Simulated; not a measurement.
# Optical response of a layer of SnS2 (model structure), part 2 of 2

A sheet has no bulk dielectric constant, so the results for SnS2 (model structure) are given per area. The structure is a model built here, which may or may not match a known phase.

DFT, PBE, plane-wave PAW, default files, scalar-relativistic, independent-particle optical response without local fields.

So far. Step 3 (Ground state and bands): There is a gap, 1.42 eV on the path, so no carriers' term is needed.

### 4. Spectrum

The spectrum is a sum over vertical transitions between filled and empty bands at the fixed density, so many empty bands are needed.

This step: DFT, PBE, plane-wave PAW, default files, scalar-relativistic, independent-particle optical response without local fields.

Contents of input.yaml:

```yaml
crystal:
  lattice:
    - [3.7864411339, 0.0, 0.0]
    - [0.0, 3.7864411339, 0.0]
    - [0.0, 0.0, 18.08]
  atoms:
    - { symbol: Sn, position: [0.0, 0.5, 0.5] }
    - { symbol: S, position: [0.0, 0.0, 0.5851019182] }
    - { symbol: S, position: [0.5, 0.5, 0.4148980818] }
kpoints:
  mp_grid: { grid: [7, 7, 1] }
scf:
  occupations: { method: fixed }
hamiltonian:
  xc: pbe
  pseudopotentials: { kind: paw }
output:
  optics:
    e_range: [0, 12]
    de: 0.05
    sigma: 0.1
    nscf_kmesh: { grid: [12, 12, 1] }
    bands: { spectra_wanted_up_to: 12 }
```

The run is started by

```bash
dft run input.yaml --threads 4 --pin off --max-ram 8192MiB --backend cpu --events-out ev --progress --plain --runs-dir out
```

Numbers of over 12 decimals in the logs are rounded to 6 here.

The log of the run:

```text
[...]
Crystal: 3 atoms, lattice volume = 259.215 Å³
Basis set: ecut = 420 eV, 5021 PW (Γ)
Bands: 17, of which v1, the nominal top of the filled ones, is band 13 counted from 1 (12 counted from 0)
Symmetry: 8 space group operations
[...]
k-points: 10 of 49
[...]
SCF iter   1: F=—  HF=-7829.226489 eV  |F-HF|=—  |Δ(HF+E_count)|=         —  Δρ=7.34e-4  dr2=2.68e-3  ethr=1.77e-3  ⟨swp⟩=5.6  Hψ=888  notcnv=0  defer=12
[...]
SCF iter   9: F=-7829.227720 eV  HF=-7829.227720 eV  |F-HF|=7.28e-12  |Δ(HF+E_count)|=  2.91e-11  Δρ=1.81e-8  dr2=7.07e-13  ethr=1.00e-12  ⟨swp⟩=7.4  Hψ=837  notcnv=0
SCF 1 converged in 9 iterations: F = -7829.227720 eV  dr2 = 7.07e-13
[...]
output.optics: what the bands over the 47 summed would add to eps1, eps2 and the energy-loss function is held between a lower and an upper bound (9 Lanczos steps). eps1, eps2 and their loss function (loss_summed_bands) are given on every row as the summed bands alone make them. Along an axis, on a row where the two bounds hold the loss function to about 1 % of the greater of itself and 0.5 % of |1/eps|, its cell (loss_completed) is given, with the completed eps1 and eps2 that it is formed of (a cell that is left empty reads nan in the table and null in the record). The two bounds hold it so along every axis on all 241 rows up to 12.000 eV. [rest of the remark cut]
SCF converged after 9 iterations
Free energy (F): -7829.227720 eV
[...]
Internal energy: -7829.227720 eV  (E = F + TS)
E sigma→0 (E₀):  -7829.227720 eV
Fermi energy:    -2.719062 eV
[...]
--- Band table (eV; the first three rows and the last of 10) ---
  k-point 0: bands = [... 9 lower, -5.0764, -4.2330, -2.9747, -2.9747, -1.2792, -0.2458, 2.8038, 3.1142]
  k-point 1: bands = [... 9 lower, -5.0087, -4.2913, -3.3467, -2.9287, -0.9835, 0.5097, 2.3773, 3.1848]
  k-point 2: bands = [... 9 lower, -4.8497, -4.6741, -3.7820, -2.8177, -0.8474, 1.6077, 2.1124, 2.9459]
  k-point 9: bands = [... 9 lower, -5.3732, -5.2207, -4.5310, -3.8707, -0.2863, 0.9067, 0.9100, 4.0987]
```

It took 13 s on 4 threads of Intel Xeon 6975P-C (Granite Rapids), shared host; peak memory 0.99 GiB.

This step gave:

* static polarisability along x: 2.514 Å
* onset (0.5 % absorbance, or the direct gap if higher): 1.700 eV
* strongest absorbance peak: 4.900 eV
* peak absorbance: 17.83 %
* least direct gap on the mesh: 1.695 eV
* bands summed: 47
* spectra valid up to: 16.63 eV
* program's estimate of the k-sum error in Im epsilon: 0.06 %
* electrons in the f-sum: 15.15

The absorbance of the free sheet, E ∥ x or y has structure finer than the step of the table below, so its rows give means over 1 eV, whole bins alone (the curve runs from 0 to 12 eV). Peaks (eV: height): 4.0: 16.1, 4.9: 17.8, 5.6: 12.5, 6.6: 14.0, 8.0: 14.5, 9.2: 11.8, 10.9: 10.5.

Table of absorbance of the free sheet, E ∥ x or y by photon energy; means over each step:

| photon energy (eV) | absorbance of the free sheet, E ∥ x or y (%) |
| --- | --- |
| 1 | 7.1e-5 |
| 2 | 0.805 |
| 3 | 0.673 |
| 4 | 8.47 |
| 5 | 11.2 |
| 6 | 8.24 |
| 7 | 10.8 |
| 8 | 11.9 |
| 9 | 8.93 |
| 10 | 6.13 |
| 11 | 8.27 |

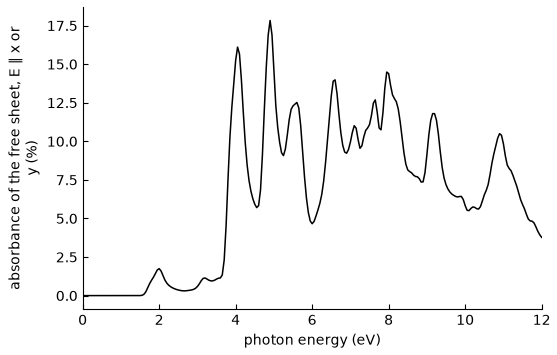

Absorbance of the free sheet, E ∥ x or y against photon energy.

The Im polarisability per area, E ∥ x or y has structure finer than the step of the table below, so its rows give means over 0.5 eV, whole bins alone (the curve runs from 0 to 12 eV). Peaks (eV: height): 2.00: 1.40, 4.05: 7.53, 4.90: 7.04, 5.60: 4.03, 6.55: 3.90, 7.95: 3.37.

Table of Im polarisability per area, E ∥ x or y by photon energy; means over each step:

| photon energy (eV) | Im polarisability per area, E ∥ x or y (Å) |
| --- | --- |
| 1.0 | 0 |
| 1.5 | 0.114 |
| 2.0 | 0.998 |
| 2.5 | 0.261 |
| 3.0 | 0.356 |
| 3.5 | 0.619 |
| 4.0 | 5.64 |
| 4.5 | 2.79 |
| 5.0 | 4.98 |
| 5.5 | 3.66 |
| 6.0 | 1.63 |
| 6.5 | 3.07 |
| 7.0 | 2.51 |
| 7.5 | 2.64 |
| 8.0 | 2.91 |
| 8.5 | 1.82 |
| 9.0 | 1.83 |
| 9.5 | 1.42 |
| 10.0 | 1.00 |
| 10.5 | 1.09 |
| 11.0 | 1.47 |
| 11.5 | 0.883 |

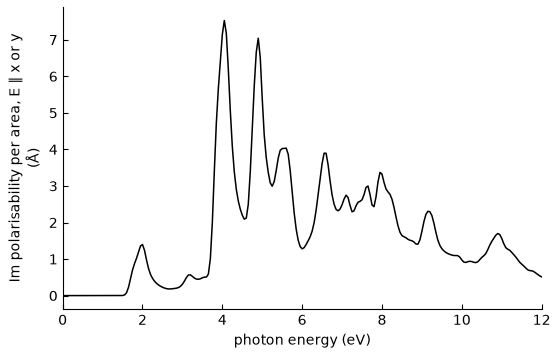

Im polarisability per area, E ∥ x or y against photon energy.

The Re polarisability per area, E ∥ x or y by photon energy:

| photon energy (eV) | Re polarisability per area, E ∥ x or y (Å) |
| --- | --- |
| 0.0 | 2.51 |
| 0.5 | 2.55 |
| 1.0 | 2.68 |
| 1.5 | 3.07 |
| 2.0 | 2.66 |
| 2.5 | 2.70 |
| 3.0 | 3.59 |
| 3.5 | 4.67 |
| 4.0 | 4.73 |
| 4.5 | 1.89 |
| 5.0 | -0.811 |
| 5.5 | 0.184 |
| 6.0 | -0.00646 |
| 6.5 | 1.23 |
| 7.0 | 0.178 |
| 7.5 | 0.104 |
| 8.0 | -0.810 |
| 8.5 | -1.32 |
| 9.0 | -0.356 |
| 9.5 | -1.39 |
| 10.0 | -1.04 |
| 10.5 | -0.513 |
| 11.0 | -1.19 |
| 11.5 | -1.32 |
| 12.0 | -1.13 |

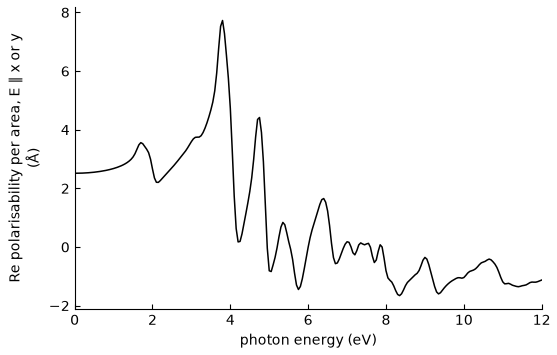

Re polarisability per area, E ∥ x or y, plotted against photon energy.

### 5. Static response with local fields

Perturbation theory gives the static response with local fields and the functional's kernel, and it needs no empty bands.

This step: DFT, PBE, plane-wave PAW, default files, scalar-relativistic, static field response by perturbation theory with local fields.

input.yaml, the sections that differ from step 4:

```yaml
crystal:
  lattice:
    - [3.7864411339, 0.0, 0.0]
    - [0.0, 3.7864411339, 0.0]
    - [0.0, 0.0, 18.08]
  atoms:
    - { symbol: Sn, position: [0.0, 0.5, 0.5] }
    - { symbol: S, position: [0.0, 0.0, 0.5851019182] }
    - { symbol: S, position: [0.5, 0.5, 0.4148980818] }
  periodic: [true, true, false]
dielectric: {}
# kpoints, scf, hamiltonian: as in step 4
# output: removed
```

The log of the run:

```text
[...]
Warning: crystal.symmetry: narrowed to the stabiliser of the run's FFT grids — unitary ops 8 → 4. A dielectric: run reduces its k-points by its symmetry operations and, unless it solves one direction alone, fills in the field directions that it does not solve by them, which is exact only for operations that map its FFT grids onto themselves: under any other, a row that it fills in would bear another direction's share of the grids' error, or an atom's Born charges a like atom's. Excluded: 4 operations. The run can therefore solve more perturbations, solve them on more k-points, or both, and cost more. [rest of the remark cut]
[...]
Crystal: 3 atoms, lattice volume = 429.463 Å³
Basis set: ecut = 420 eV, 8341 PW (Γ), exchange–correlation on 54×54×432 points (8 copies of the dense FFT grid, shifted against one another)
Bands: 17, of which v1, the nominal top of the filled ones, is band 13 counted from 1 (12 counted from 0)
Symmetry: 8 space group operations
k-points: 25 of 49 (irreducible under 1 space group operation, time reversal used)
[...]
SCF iter   1: F=—  HF=-7829.225161 eV  |F-HF|=—  |Δ(HF+E_count)|=         —  Δρ=5.59e-4  dr2=2.61e-3  ethr=1.77e-3  ⟨swp⟩=7.8  Hψ=2584  notcnv=0  defer=44
[...]
SCF iter   8: F=-7829.227654 eV  HF=-7829.227654 eV  |F-HF|=2.00e-11  |Δ(HF+E_count)|=   4.28e-9  Δρ=6.88e-8  dr2=1.74e-11  ethr=1.00e-12  ⟨swp⟩=13.7  Hψ=3141  notcnv=0
SCF 1 converged in 8 iterations: F = -7829.227654 eV  dr2 = 1.74e-11
[...]
DFPT response loops at Γ: preconditioner auto → none (the input reference at scf.mixing.eps_inf says where Resta's filter doesn't serve); β = 0.50; Broyden in place of MSR1
── the response to a field inside a basis, on 10×10×1 k-points: an SCF that follows is theirs, and a resumed run solves both again ──
Bands: 14, of which v1, the nominal top of the filled ones, is band 13 counted from 1 (12 counted from 0)
k-points: 25 of 100 (irreducible under 4 space group operations)
[...]
Eigensolver: Dense (25 Hₖ)
SCF iter   1: F=—  HF=-7829.224603 eV  |F-HF|=—  |Δ(HF+E_count)|=         —  Δρ=3.62e-5  dr2=3.27e-6  ethr=1.00e-1
[...]
SCF iter   4: F=-7829.224605 eV  HF=-7829.224605 eV  |F-HF|=8.35e-10  |Δ(HF+E_count)|=   1.52e-8  Δρ=7.25e-7  dr2=1.84e-9  ethr=6.58e-10
SCF 1 converged in 4 iterations: F = -7829.224605 eV  dr2 = 1.84e-9
[...]
SCF converged after 8 iterations
Free energy (F): -7829.227654 eV
[...]
Internal energy: -7829.227654 eV  (E = F + TS)
E sigma→0 (E₀):  -7829.227654 eV
Fermi energy:    -6.134690 eV
[...]
--- Band table (eV; the first three rows and the last of 25) ---
  k-point 0: bands = [... 9 lower, -8.4921, -7.6486, -6.3903, -6.3903, -4.6949, -3.6615, -0.5912, -0.3667]
  k-point 1: bands = [... 9 lower, -8.4243, -7.7069, -6.7623, -6.3443, -4.3992, -2.9060, -1.0394, -0.2165]
  k-point 2: bands = [... 9 lower, -8.2653, -8.0897, -7.1977, -6.2333, -4.2630, -1.8080, -1.3035, -0.4698]
  k-point 24: bands = [... 9 lower, -8.9503, -8.2952, -7.4699, -6.4780, -3.7801, -1.4917, -1.4904, -0.5478]
--- Dielectric response (ions clamped): 3 representative field directions + reference, inside a basis on a mesh of 100 k-points (Σ response iterations 15) ---
  ε∞ (high-frequency dielectric tensor):
        1.940977     0.000000     0.000000
        0.000000     1.940977     0.000000
        0.000000     0.000000     1.154237
  α∞ (the layer's polarisability for a field applied outside it; Å, Gaussian; ε∞ is over the cell's 29.955 Å):
        2.243015     0.000000     0.000000
        0.000000     2.243015     0.000000
        0.000000     0.000000     0.367656
  Born effective charges Z* (e; rows j = field, columns β = displacement):
    site 0:
         3.70599    0.00000   -0.00000
         0.00000    3.70599    0.00000
         0.00000    0.00000    0.35223
    site 1:
        -0.93099    0.00000    0.00000
         0.00000   -2.77500    0.00000
        -0.00000    0.00000   -0.17611
    site 2:
        -2.77500    0.00000    0.00000
         0.00000   -0.93099    0.00000
        -0.00000    0.00000   -0.17611
  Z* charge neutrality: 4.209e-3 e pre-enforcement
  solved inside a basis spanned on kpoints, on 10×10×1 k-points, its susceptibility summed on 14×14×2: ε∞ is read to err by 4.3e-3, Z* by 3.4e-2 e (field_mesh: kpoints solves on kpoints); Z* is corrected for what the basis lacks
```

Elapsed: 27 s, on 4 threads; peak memory 1.5 GiB.

This step gave:

```
static polarisability along x : 2.243 Å
```

Polarisability per area with local fields (Å):

```
2.24 0.00 0.00
0.00 2.24 0.00
0.00 0.00 0.37
```

Diagonal elements. Born, by row:

| atom | Z*xx (e) | Z*yy (e) | Z*zz (e) |
| --- | --- | --- | --- |
| Sn1 | 3.706 | 3.706 | 0.352 |
| S2 | -0.931 | -2.775 | -0.176 |
| S3 | -2.775 | -0.931 | -0.176 |

The principal values of the polarisability per area with local fields are 0.37, 2.24 and 2.24 Å.

### 6. Results

| Quantity | Value |
| --- | --- |
| gap on the path | 1.42 eV |
| least direct gap on the path | 1.70 eV |
| static polarisability along x | 2.51 Å |
| onset (0.5 % absorbance, or the direct gap if higher) | 1.70 eV |
| strongest absorbance peak | 4.90 eV |
| peak absorbance | 17.8 % |
| static polarisability along x (static response with local fields) | 2.24 Å |

**Reading.** At this level (PBE, independent particles) the SnS2 sheet has a static in-plane polarisability of 2.51 Å (2.24 Å with local fields) and absorbs 0.7 % of green light at normal incidence. The gap is indirect (1.42 eV), so absorption without phonons can begin only at the direct gap of 1.70 eV. In the base run the highest peak of the absorbance is 17.8 % of normally incident light, at 4.90 eV (E ∥ x, up to 12 eV). With local fields and the functional's kernel the static response is 2.24 against 2.51 for independent particles (-11 %). In the base spectrum excitons and phonon-assisted transitions are missing, and so are local fields; PBE gaps are as a rule too small, which pulls the onset down and the polarisability up. In the base run ε includes the program's bounded estimate of what the bands above those summed add. Spin-orbit coupling is left out although heavy atoms are present. In the base run the cell is 18.1 Å high, and the in-plane polarisability is (ε − 1) times that height over 4π; a run in another cell uses its own height.

[Logs are printed without paths, hosts, clocks, repeated set-up lines and the standing remarks that a program may print on its own settings, such as how far it seeks lower states.]

[Hosts, paths, dates, database ids (printed as entryN), source tags and the programs' standing remarks are cut or masked in the printed files.]
